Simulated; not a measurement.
# V_Rh (−3) in a 56-atom cell of MgRh2O4 (Fd-3m), part 2 of 2

One charge state (−3) of a vacancy in MgRh2O4 (Fd-3m), run in a cell of 56 host atoms with 1 Rh taken out.

Plane-wave PAW DFT, PBEsol; relaxation and single points of a defect supercell at fixed charge in a uniform background.

So far: Starting point; Relaxation, PBEsol.

### 3. Single point

Level of this step: plane-wave PAW DFT, PBEsol; single point of a charged defect supercell on the structure relaxed with PBEsol.

This run also reports how far each state near the gap is spread.

qm3.point/input.yaml

```yaml
crystal:
  checkpoint: "../qm3.relax.run"
  host: checkpoint
total_charge: -3
basis:
  ecutwfc: 420
  xc_grid: 2
hamiltonian:
  xc: pbesol
kpoints:
  mp_grid: { grid: [1, 1, 1] }
scf:
  occupations: { method: fermi_dirac, width: 0.01 }
  max_iter: 60
output:
  forces: true
  eigenvalues: true
  charged_corrections:
    epsilon: 7.23
    static_epsilon: 10.77
    defect_position: [0.375, 0.125, 0.375]
  eigenstates: { localisation: true }
  populations: true
checkpoint:
  read: "../qm3.relax.run"
  write: "../qm3.point.run"
  compress: false
  write_wavefunctions: false
  write_every: 100000
```

Started as:

```sh
dft run input.yaml --threads 4 --pin off --max-ram 6594MiB --backend cpu --events-out ev --progress --plain --runs-dir out
```

Numbers of over 12 decimals in the logs are rounded to 6 here.

The log of the run:

```text
[...]
crystal.checkpoint: the structure is that of <dir>, a `relax` run, at its step 5: its result, under pbesol at a charge of -3 e; 55 atoms read, 0 with a starting moment; crystal.structure_sha256 for this input is
[...]
Crystal: 55 atoms, lattice volume = 619.914 Å³
Basis set: ecut = 420 eV, 12149 PW (Γ), exchange–correlation on 120×120×120 points (8 copies of the dense FFT grid, shifted against one another)
Bands: 320, of which v1, the nominal top of the filled ones, is band 265 counted from 1 (264 counted from 0)
Symmetry: 1 space group operations
[...]
k-points: 1
[...]
Stability of the state it starts from, as read at its close in the unpolarized treatment: not read negative (Ritz values of 1 − χ₀K, real part plus size of imaginary part, from 1.0 to 1.1, by its mixing steps under no symmetry)
[...]
iter 1 solved again at ethr=1.59e-10 eV; its pass at ethr=3.10e-3 eV (dr2=8.43e-7 eV) is discarded
[...]
SCF iter   4: F=-128277.448819 eV  HF=-128277.448819 eV  |F-HF|=3.91e-8  |Δ(HF+E_count)|=   6.20e-9  Δρ=3.38e-6  dr2=5.96e-8  ethr=1.89e-11  ⟨swp⟩=3.0  Hψ=762  notcnv=0
SCF 1 converged in 4 iterations: F = -128277.448819 eV  dr2 = 5.96e-8
[...]
SCF converged after 4 iterations
Free energy (F): -128277.448819 eV
[...]
Internal energy: -128277.448811 eV  (E = F + TS)
E sigma→0 (E₀):  -128277.448815 eV
Entropy (-TS):   -0.000009 eV (-0.000 meV/atom)
Fermi energy:    12.342580 eV
[...]
--- Forces (eV/Å), atoms counted from 1 ---
  atom   1  Mg     0.00020779    -0.00095957     0.00017100
  atom   2  Mg    -0.00005747    -0.00009046     0.00030717
  [... 7 atoms left out ...]
  atom  10  Rh     0.00565780     0.00430478    -0.00209006
  [... 5 atoms left out ...]
  atom  16  Rh     0.00424073    -0.00485427    -0.00481365
  [... 2 atoms left out ...]
  atom  19  Rh    -0.00473114     0.00387115     0.00451498
  [... 2 atoms left out ...]
  atom  22  Rh    -0.00438249    -0.00466477    -0.00248185
  [... 5 atoms left out ...]
  atom  28  O     -0.00241723    -0.00179090     0.00071283
  [... 3 atoms left out ...]
  atom  32  O      0.00269903     0.00319958     0.00091125
  [... 3 atoms left out ...]
  atom  36  O      0.00256530    -0.00127523    -0.00328408
  [... 4 atoms left out ...]
  atom  41  O     -0.00140216    -0.00322803    -0.00091507
  [... 2 atoms left out ...]
  atom  44  O     -0.00248766     0.00124478     0.00212465
  [... 9 atoms left out ...]
  atom  54  O      0.00308782     0.00190437    -0.00116004
  [... 1 atom left out ...]
  max |Σ_I F_I| component: 1.33e-5 eV/Å
--- Charged-cell corrections in eV (Makov–Payne, q = -3.000 e, ε = 7.230 of the electrons, 10.770 with the ions) ---
[...]
E_corr1          = +2.982317  (monopole, q²α_M/2εL)
  F Makov-Payne    = n/a  (the rows are of the electrons' constant alone; dft place-levels tells what screens the charge)
[...]
--- Band table (eV) ---
[...]
--- Löwdin populations: 55 sites ---
  site symbol       q [e]
     0     Mg      8.4213
     1     Mg      8.4213
  [... 7 atoms left out ...]
     9     Rh     16.0110
  [... 5 atoms left out ...]
    15     Rh     16.0110
  [... 2 atoms left out ...]
    18     Rh     16.0110
  [... 2 atoms left out ...]
    21     Rh     16.0110
  [... 5 atoms left out ...]
    27      O      6.8968
  [... 3 atoms left out ...]
    31      O      6.8968
  [... 3 atoms left out ...]
    35      O      6.8967
  [... 4 atoms left out ...]
    40      O      6.8968
  [... 2 atoms left out ...]
    43      O      6.8968
  [... 9 atoms left out ...]
    53      O      6.8968
  [... 1 atom left out ...]
  spilling = 0.004816 (of n_electrons = 530.000000)
```

The job ended after 4 s (4 threads of Arm Neoverse V2, shared host; peak memory 0.86 GiB; 14 s of CPU time).

From eigenstates.tsv, first k-point; energies on the run's zero. The participation number counts the atoms that a state is spread over, of 55; bands count from 0.

```
spin  band  energy (eV)  occupation  participation  largest share on  share
both   259       11.435        2.00           22.4              Rh13   0.12
both   260       11.435        2.00           22.4              Rh15   0.11
both   261       11.498        2.00           15.1               Rh9   0.13
both   262       11.498        2.00           15.1              Rh20   0.11
both   263       11.893        2.00           13.9               Rh9   0.10
both   264       12.233        2.00           21.6               Rh9   0.07
both   265       12.457        0.00           23.0              Rh13   0.10
both   266       12.461        0.00           32.5              Rh11   0.05
both   267       12.671        0.00           30.1              Rh17   0.07
both   268       12.671        0.00           30.1              Rh11   0.07
both   269       12.742        0.00           25.6              Rh21   0.09
```

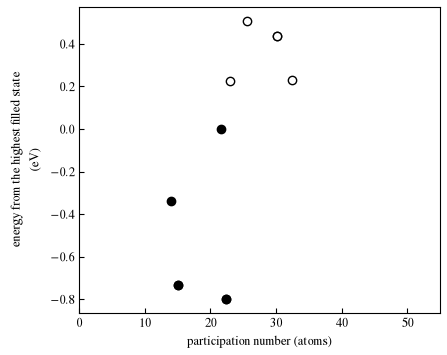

States next to the filling edge at the first k-point: energy against spread. Filled marks are occupied, open marks empty.

Under PBEsol at the zone centre alone, the highest filled state is spread over 22 of 55 atoms, and the lowest empty one, 0.22 eV above it, is spread over 23 of 55 atoms.

Löwdin populations of the atoms near the centre, and their excess over far atoms of the same element, which can also hold differences between inequivalent host sites (the log counts sites from 0):

```
atom  distance from the centre (Å)  electrons  excess
 O44                          2.28      6.897   0.047
 O54                          2.28      6.897   0.047
 O41                          2.28      6.897   0.047
 O32                          2.29      6.897   0.047
 O28                          2.29      6.897   0.047
 O36                          2.29      6.897   0.047
Rh22                          3.00     16.011  -0.062
Rh10                          3.00     16.011  -0.062
```

From the caveats of place-levels on the PBEsol run of this state at the zone centre alone, each cut to its opening words:

- charge −3: how wide its charge is, is not read beside other atoms or cores, and a band state would take no correction
- charge −3: its only k-point is the zone centre, where a defect's energies can be off by tenths of an eV or more
- charge −3: a band-filling correction moves a carrier to the host's band edge, which changes its energy by -0.398 eV
- charge −3: its displacements don't fall off away from the defect: farther atoms stand 0.03 Å off the host's places

### 4. Outcome

| Property | Result |
| --- | --- |
| charge | −3 |
| total moment | none, the run has no spin polarisation |
| energy gained in the first finished relaxation of this state as set up | 2.82 eV, from the randomly displaced start |
| largest displacement from the ideal sites | 0.25 Å |
| atoms nearest to the centre | O 2.28, O 2.28, O 2.28, O 2.29, O 2.29, O 2.29 Å |
| highest filled state at the first k-point | spread over 22 of 55 atoms |
| lowest empty state at the first k-point | 0.22 eV above it, spread over 23 of 55 atoms |

**Reading.** At charge −3 the cell relaxes by 2.82 eV from its start (a figure that depends in part on that start) in its first finished relaxation; after the last one (PBEsol) atoms stand up to 0.25 Å from the ideal sites; at the first k-point the highest filled state is spread over 22 of 55 atoms and the lowest empty one lies 0.22 eV above it. place-levels (PBEsol) holds charge −3 at 0 μB, and puts (−2/−3) at 1.05 eV (with band filling) above the valence top, with a gap of 1.05 eV. The energy fell by 2.823 eV from the randomly displaced start; against the sites as typed, O28 ends farthest off, by 0.25 Å, once the mean shift is taken out. Under PBEsol at the zone centre alone, the place-levels run that reads this state adds a band-filling term of -0.40 eV, which it does where it finds carriers beyond a band edge of the host. Limits: sampling at the zone centre alone can move energies of charged and open-shell states by tenths of an eV or more in cells of this size; the images are only 8.5 Å apart; PBEsol makes the gap too small and tends to spread out bound carriers; spin–orbit coupling, which can matter with heavy atoms, is left out.

[Logs are printed without paths, hosts, clocks, repeated set-up lines and the standing remarks that a program may print on its own settings, such as how far it seeks lower states.]

[Hosts, paths, dates, database ids (printed as entryN), source tags and the programs' standing remarks are cut or masked in the printed files.]

[A defect's name tells the site on which it was built; relaxed atoms can leave that site.]

[For some hosts the program warned that the k-mesh of the response run may be too coarse for force constants and the static dielectric constant; such warnings are not shown here.]
